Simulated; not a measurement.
**Single-point calculation, with input and output: Al₂Ru (part 1 of 2)**

System: Al₂Ru (slab, 24 atoms in the cell).
Method: DFT, PBE, plane waves, PAW, Ueff = 4 eV on Ru d, no spin polarisation.

The structure derives from a Materials Project entry. Figures and captions count atoms from 1; the log counts them from 0 in places.

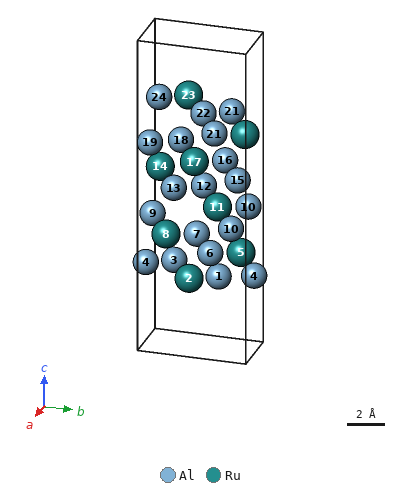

Figure 1. The input geometry (spheres-only view of the cell of the calculation, with the vacuum cut short, seen slightly off an axis; atoms are numbered from 1 in the order of the input). An atom can appear more than once, as a periodic image.

**Input**
```yaml
crystal:
  lattice:
    - [4.7869113573, 0.0, 0.0]
    - [1.6782174985, 6.3197702191, 0.0]
    - [0.0, 0.0, 25.6733801631]
  atoms:
    - { symbol: Al, position: [0.1070661016, 0.6047197551, 0.2984002746] }
    - { symbol: Ru, position: [0.6435919571, 0.4187061853, 0.314781744] }
    - { symbol: Al, position: [0.1763341079, 0.2065216228, 0.3260342306] }
    - { symbol: Al, position: [0.7346842027, 0.0340925888, 0.3432833519] }
    - { symbol: Ru, position: [0.2598081614, 0.8364590847, 0.3650120106] }
    - { symbol: Al, position: [0.7957180935, 0.6386310381, 0.3836700327] }
    - { symbol: Al, position: [0.3747896968, 0.4466068388, 0.3999820291] }
    - { symbol: Ru, position: [0.9122808835, 0.2486586569, 0.4194368654] }
    - { symbol: Al, position: [0.4473687503, 0.0502895481, 0.4367280666] }
    - { symbol: Al, position: [0.0144735382, 0.8652862183, 0.4540666437] }
    - { symbol: Ru, position: [0.5486385979, 0.6653896481, 0.4731552552] }
    - { symbol: Al, position: [0.0850730594, 0.4658772788, 0.4914416885] }
    - { symbol: Al, position: [0.6536784928, 0.2793020116, 0.5085582914] }
    - { symbol: Ru, position: [0.1901129257, 0.0797897157, 0.5268447219] }
    - { symbol: Al, position: [0.7242778091, 0.8798931824, 0.5459333443] }
    - { symbol: Al, position: [0.2913826132, 0.6948897542, 0.5632719309] }
    - { symbol: Ru, position: [0.8264706943, 0.4965205857, 0.5805631351] }
    - { symbol: Al, position: [0.3639621501, 0.2985724245, 0.6000179733] }
    - { symbol: Al, position: [0.943033512, 0.1065483221, 0.6163299654] }
    - { symbol: Ru, position: [0.4789434626, 0.9087202152, 0.6349880003] }
    - { symbol: Al, position: [1.0040674214, 0.7110866274, 0.6567166643] }
    - { symbol: Al, position: [0.5624176576, 0.5386574635, 0.6739657556] }
    - { symbol: Ru, position: [0.0951599041, 0.3264729645, 0.6852182702] }
    - { symbol: Al, position: [0.6316855464, 0.1404594151, 0.7015997543] }
basis:
  ecutwfc: 420
kpoints:
  mp_grid: { grid: [8, 6, 1] }
hamiltonian:
  xc: pbe
  hubbard: { sites: [{ species: Ru, l: d, u_eff: 4.0 }], double_counting: amf }
scf:
  occupations: { method: gaussian, width: 0.1 }
output:
  forces: true
  eigenvalues: true
efield:
  axis: 3
  dipole_correction: true
  ramp_width: 0.04
```

Machine: 2 threads of AMD EPYC (Zen 3), 32 GiB of memory available, shared host.

Launched with:
```bash
dft run input.yaml --threads 2 --pin off --max-ram 5120MiB --backend cpu --events-out ev --progress --plain --runs-dir out
```

**Output**
```
Al: projections on atomic orbitals take those of the free atom [Ne] 3s2 3p1, of charge +0.00 (hamiltonian.pseudopotentials.projection_atoms); the dataset's partial waves leave at most 3.3e-8 of an orbital's norm unspanned inside its sphere
Ru: projections on atomic orbitals take those of the free atom [Ar 3d10] 4s2 4p6 4d7 5s1, of charge +0.00 (hamiltonian.pseudopotentials.projection_atoms); the dataset's partial waves leave at most 8.1e-6 of an orbital's norm unspanned inside its sphere
Engine: dft, x86_64-unknown-linux-gnu
Pseudopotentials: kind: paw
Pseudopotential: Al, paw, valence charge 3, recommended cutoff 420 eV (normal), Al.paw
Pseudopotential: Ru, paw, valence charge 16, recommended cutoff 420 eV (normal), Ru.paw
Functional definition: PBE
  parameter kappa = 0.804
  parameter beta = 0.06672455060314922
  exchange = pbe_x(kappa = kappa, mu = beta*pi^2/3)
  correlation = pbe_c(beta = beta)
Crystal: 24 atoms, lattice volume = 776.676 Å³
Basis set: ecut = 420 eV, 15097 PW (Γ), exchange–correlation on 64×90×360 points (8 copies of the dense FFT grid, shifted against one another)
Bands: 112, of which v1, the nominal top of the filled ones, is band 88 counted from 1 (87 counted from 0)
Symmetry: 1 space group operations
k-points: 26 of 48 (time reversal used)
Non-local potential: Al, projectors of the file, l = 0: 2, l = 1: 2, l = 2: 1
Non-local potential: Ru, projectors of the file, l = 0: 3, l = 1: 2, l = 2: 2, l = 3: 1
PAW form: soft (Blöchl's): semilocal exchange-correlation on the pseudo side does not see the compensation charge
PAW one-centre angular grid: Al, 110 points (default); XC on 64 Gauss nodes
PAW one-centre angular grid: Ru, 590 points (default); XC on 64 Gauss nodes
Initial density: superposition of atomic densities (neutral atoms: chi_scale 0, normalization atom)
Initial wavefunctions: pseudopotential atomic-orbital guess
Functional: x = pbe(κ = 0.804, μ = 0.2195149727645171), c = pbe(β = 0.06672455060314922)
SCF iter   1: F=—  HF=-55647.156844 eV  |F-HF|=—  |Δ(HF+E_count)|=         —  Δρ=5.57e-2  dr2=5.27e1  ethr=3.10e-3  p=-0.000 e·Å  D=-2.04e-12 V/Å  ΔV_dip=0.00 eV  dr2_dipole=1.62e-6  V_vac-E_F(+/−)=7.01/7.01 eV  ⟨swp⟩=9.4  Hψ=16016  notcnv=0  defer=20
efield: sawtooth ramp at fractional position 0.9800 (placed from the atoms, in the widest stretch of the axis that holds none; the zero of the levels goes with the place), width 0.0400; the density the first Hamiltonian is built on has a dipole p = -0.000 e·Å; the dipole correction subtracts the counter field D = -2.04e-12 V/Å, which shifts the + side's vacuum level by +0.00 eV against the − side's; the planar-averaged density in the ramp window peaks in size at 3.2e-7 e/Å³
preconditioner: auto → LDOS  [metal: Δε(μ)=0.012 eV  Ē_g=6.084 eV  σ=0.100 eV  W_gap=0.07  n_scr=136 (ndim 8)  ℏωp=14.1 eV  f_vac=0.471  D(μ)=10.29/eV (n_scr^D=54)  β→1.0]
SCF iter   2: F=—  HF=-55646.429204 eV  |F-HF|=—  |Δ(HF+E_count)|=   7.28e-1  Δρ=6.70e-2  dr2=5.27e1  ethr=3.10e-3  p=-0.000 e·Å  D=-2.91e-5 V/Å  ΔV_dip=0.00 eV  dr2_dipole=1.06e-6  V_vac-E_F(+/−)=4.59/4.59 eV  ⟨swp⟩=4.0  Hψ=7358  notcnv=0  defer=425
SCF iter   3: F=—  HF=-55639.368601 eV  |F-HF|=—  |Δ(HF+E_count)|=    7.06e0  Δρ=1.83e-2  dr2=4.16e0  ethr=3.10e-3  p=0.000 e·Å  D=2.45e-6 V/Å  ΔV_dip=-0.00 eV  dr2_dipole=9.49e-8  V_vac-E_F(+/−)=5.18/5.18 eV  ⟨swp⟩=3.1  Hψ=6043  notcnv=0  defer=383
SCF iter   4: F=—  HF=-55639.364861 eV  |F-HF|=—  |Δ(HF+E_count)|=   3.74e-3  Δρ=1.53e-2  dr2=3.56e0  ethr=2.36e-3  p=0.000 e·Å  D=5.99e-6 V/Å  ΔV_dip=-0.00 eV  dr2_dipole=1.23e-7  V_vac-E_F(+/−)=4.44/4.44 eV  ⟨swp⟩=2.2  Hψ=4443  notcnv=0  defer=432
SCF iter   5: F=—  HF=-55639.175689 eV  |F-HF|=—  |Δ(HF+E_count)|=   1.89e-1  Δρ=1.04e-2  dr2=1.56e0  ethr=2.02e-3  p=0.000 e·Å  D=2.00e-6 V/Å  ΔV_dip=-0.00 eV  dr2_dipole=1.18e-8  V_vac-E_F(+/−)=4.32/4.32 eV  ⟨swp⟩=3.0  Hψ=4286  notcnv=0  defer=432
SCF iter   6: F=—  HF=-55639.041060 eV  |F-HF|=—  |Δ(HF+E_count)|=   1.35e-1  Δρ=4.33e-3  dr2=1.96e-1  ethr=8.85e-4  p=0.000 e·Å  D=2.14e-6 V/Å  ΔV_dip=-0.00 eV  dr2_dipole=3.93e-8  V_vac-E_F(+/−)=4.26/4.26 eV  ⟨swp⟩=2.0  Hψ=4006  notcnv=0  defer=431
SCF iter   7: F=—  HF=-55639.036433 eV  |F-HF|=—  |Δ(HF+E_count)|=   4.63e-3  Δρ=1.53e-3  dr2=1.80e-2  ethr=1.11e-4  p=-0.000 e·Å  D=-7.56e-7 V/Å  ΔV_dip=0.00 eV  dr2_dipole=7.57e-11  V_vac-E_F(+/−)=4.22/4.22 eV  ⟨swp⟩=2.5  Hψ=4525  notcnv=0  defer=418
SCF iter   8: F=—  HF=-55639.038069 eV  |F-HF|=—  |Δ(HF+E_count)|=   1.64e-3  Δρ=7.05e-4  dr2=2.71e-3  ethr=1.02e-5  p=-0.000 e·Å  D=-5.90e-7 V/Å  ΔV_dip=0.00 eV  dr2_dipole=4.60e-9  V_vac-E_F(+/−)=4.21/4.21 eV  ⟨swp⟩=2.7  Hψ=4631  notcnv=0  defer=409
SCF iter   9: F=—  HF=-55639.038704 eV  |F-HF|=—  |Δ(HF+E_count)|=   6.34e-4  Δρ=3.83e-4  dr2=1.08e-3  ethr=1.54e-6  p=0.000 e·Å  D=2.23e-7 V/Å  ΔV_dip=-0.00 eV  dr2_dipole=6.46e-8  V_vac-E_F(+/−)=4.22/4.22 eV  ⟨swp⟩=2.2  Hψ=4854  notcnv=0  defer=409
SCF iter  10: F=—  HF=-55639.038773 eV  |F-HF|=—  |Δ(HF+E_count)|=   6.99e-5  Δρ=2.27e-4  dr2=5.89e-4  ethr=6.12e-7  p=0.000 e·Å  D=3.23e-8 V/Å  ΔV_dip=-0.00 eV  dr2_dipole=4.53e-7  V_vac-E_F(+/−)=4.23/4.23 eV  ⟨swp⟩=2.5  Hψ=4322  notcnv=0  defer=409
SCF iter  11: F=—  HF=-55639.038910 eV  |F-HF|=—  |Δ(HF+E_count)|=   1.37e-4  Δρ=3.31e-4  dr2=1.71e-3  ethr=3.35e-7  p=0.000 e·Å  D=1.39e-7 V/Å  ΔV_dip=-0.00 eV  dr2_dipole=1.69e-6  V_vac-E_F(+/−)=4.23/4.23 eV  ⟨swp⟩=2.2  Hψ=4807  notcnv=0  defer=409  recentre
SCF iter  12: F=—  HF=-55639.038765 eV  |F-HF|=—  |Δ(HF+E_count)|=   1.45e-4  Δρ=1.37e-4  dr2=2.08e-4  ethr=3.35e-7  p=-0.000 e·Å  D=-6.46e-8 V/Å  ΔV_dip=0.00 eV  dr2_dipole=1.42e-7  V_vac-E_F(+/−)=4.23/4.23 eV  ⟨swp⟩=2.6  Hψ=4846  notcnv=0  defer=409
SCF iter  13: F=—  HF=-55639.038771 eV  |F-HF|=—  |Δ(HF+E_count)|=   6.13e-6  Δρ=5.39e-5  dr2=2.45e-5  ethr=1.18e-7  p=0.000 e·Å  D=6.63e-8 V/Å  ΔV_dip=-0.00 eV  dr2_dipole=1.21e-8  V_vac-E_F(+/−)=4.23/4.23 eV  ⟨swp⟩=2.0  Hψ=3628  notcnv=0  defer=409
SCF iter  14: F=—  HF=-55639.038831 eV  |F-HF|=—  |Δ(HF+E_count)|=   6.01e-5  Δρ=3.36e-5  dr2=1.05e-5  ethr=1.39e-8  p=0.000 e·Å  D=3.34e-8 V/Å  ΔV_dip=-0.00 eV  dr2_dipole=4.08e-9  V_vac-E_F(+/−)=4.23/4.23 eV  ⟨swp⟩=2.1  Hψ=4319  notcnv=0  defer=409
SCF iter  15: F=—  HF=-55639.038833 eV  |F-HF|=—  |Δ(HF+E_count)|=   1.49e-6  Δρ=2.01e-5  dr2=2.45e-6  ethr=5.97e-9  p=-0.000 e·Å  D=-3.98e-8 V/Å  ΔV_dip=0.00 eV  dr2_dipole=3.23e-9  V_vac-E_F(+/−)=4.23/4.23 eV  ⟨swp⟩=2.0  Hψ=3526  notcnv=0  defer=409
SCF iter  16: F=—  HF=-55639.038833 eV  |F-HF|=—  |Δ(HF+E_count)|=   5.68e-7  Δρ=1.75e-5  dr2=3.05e-6  ethr=1.39e-9  p=-0.000 e·Å  D=-1.06e-7 V/Å  ΔV_dip=0.00 eV  dr2_dipole=2.08e-9  V_vac-E_F(+/−)=4.23/4.23 eV  ⟨swp⟩=2.8  Hψ=4536  notcnv=0  defer=409
SCF iter  17: F=—  HF=-55639.038834 eV  |F-HF|=—  |Δ(HF+E_count)|=   3.82e-7  Δρ=9.05e-6  dr2=4.93e-7  ethr=1.39e-9  p=-0.000 e·Å  D=-8.84e-8 V/Å  ΔV_dip=0.00 eV  dr2_dipole=4.14e-10  V_vac-E_F(+/−)=4.23/4.23 eV  ⟨swp⟩=2.1  Hψ=3042  notcnv=0  defer=409
SCF iter  18: F=—  HF=-55639.038834 eV  |F-HF|=—  |Δ(HF+E_count)|=   7.16e-7  Δρ=4.35e-6  dr2=1.48e-7  ethr=2.80e-10  p=-0.000 e·Å  D=-1.22e-8 V/Å  ΔV_dip=0.00 eV  dr2_dipole=7.50e-13  V_vac-E_F(+/−)=4.23/4.23 eV  ⟨swp⟩=2.0  Hψ=4059  notcnv=0  defer=409
SCF iter  19: F=—  HF=-55639.038835 eV  |F-HF|=—  |Δ(HF+E_count)|=   2.60e-7  Δρ=3.08e-6  dr2=1.08e-7  ethr=5.68e-11  p=-0.000 e·Å  D=-1.24e-8 V/Å  ΔV_dip=0.00 eV  dr2_dipole=2.08e-11  V_vac-E_F(+/−)=4.23/4.23 eV  ⟨swp⟩=21.0  Hψ=17113  notcnv=0
SCF iter  20: F=-55639.038835 eV  HF=-55639.038835 eV  |F-HF|=8.70e-8  |Δ(HF+E_count)|=   6.28e-8  Δρ=1.54e-6  dr2=1.58e-8  ethr=5.68e-11  p=-0.000 e·Å  D=-1.88e-8 V/Å  ΔV_dip=0.00 eV  dr2_dipole=2.86e-12  V_vac-E_F(+/−)=4.23/4.23 eV  ⟨swp⟩=5.5  Hψ=8985  notcnv=0
SCF 1 converged in 20 iterations: F = -55639.038835 eV  dr2 = 1.58e-8
  greatest PAW one-centre occupation: 0.999 electrons in one spin orbital (limit 2), on the Ru atom at site 1 (counted from 0), in its partial waves of l = 0
```

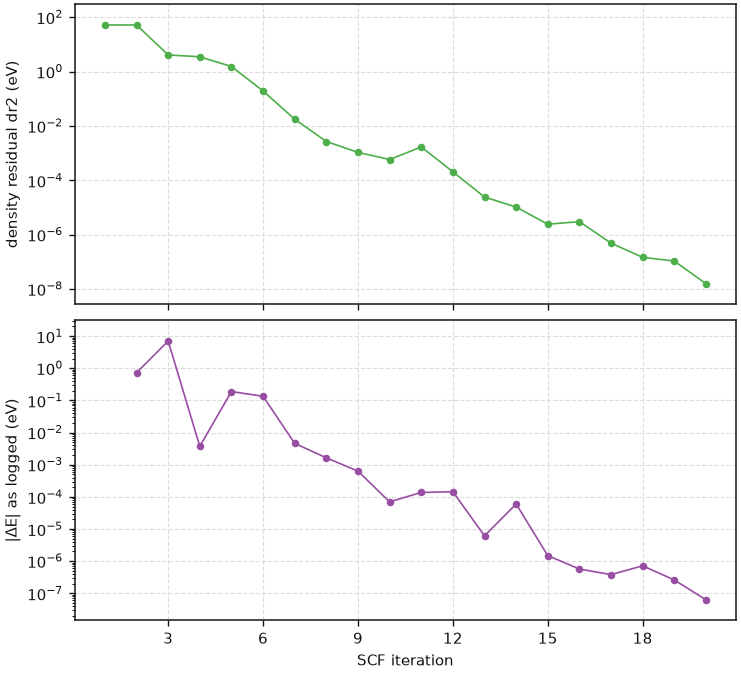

Figure 2. Convergence of the self-consistent field: density residual dr2 and size of the energy change against the SCF iteration. The residual comes down, with one marked jump up, by a factor of about 3, at step 11.

```
SCF converged after 20 iterations
Free energy (F): -55639.038835 eV
Harris-Foulkes:  -55639.038835 eV  (|F-HF|=8.70e-8)
Internal energy: -55639.002890 eV  (E = F + TS)
E sigma→0 (E₀):  -55639.020863 eV
Entropy (-TS):   -0.035945 eV (-1.498 meV/atom)
Fermi energy:    3.507303 eV
Dipole field:    D = -0.000001 V/Å  (p = -0.000005 e·Å, saw-weighted, corrected)
Work function:   Φ+ = 4.2296 eV   Φ− = 4.2296 eV
Levels:          The Fermi level and band energies are counted from a zero that moves with the ramp; work functions are not
--- Per-component energies (eV) ---
  E_band       = -2936.272718
  E_kinetic    = 4504.609460
  E_local      = -146520.816873  (includes V_loc(G=0)·N_el)
  E_nonlocal   = 2917.679521
  E_hartree    = 70195.496159
  E_xc         = -2164.968404
  E_vxc        = -2382.687951  (∫ρ·V_xc dr)
  E_hubbard    = -1.948162  (on-site DFT+U / exact-exchange correction)
  E_vhub       = -3.896344  (the Hubbard potential's part of the band-sum identity)
  E_paw        = -35171.294322  (= ΣΔE_a)
  E_vpaw       = -1842.153086  (= ΣTr[D̂ρ^β])
  E_aug_tail   = -0.001427  (compensation charges beyond the density's cutoff)
  E_efield     = 0.000000  (sawtooth field / dipole correction)
  E_vefield    = -0.000000  (∫n·V_field dr)
  E_ewald      = 50602.241159
  E_smearing   = -0.035945  (= −TS)
  E_closure    = -0.000000  (closes the sum)
  Σ components = -55639.038835   (vs F -55639.038835, Δ=0.00e0)
DFT+U double counting: amf (around mean field; hamiltonian.hubbard.double_counting)
```

The run behind this (24 atoms in its input) needed 4.6 min of wall time on 2 threads of AMD EPYC 7R43 (Zen 3). The machine was shared, so the time is rough. The program was a development build.
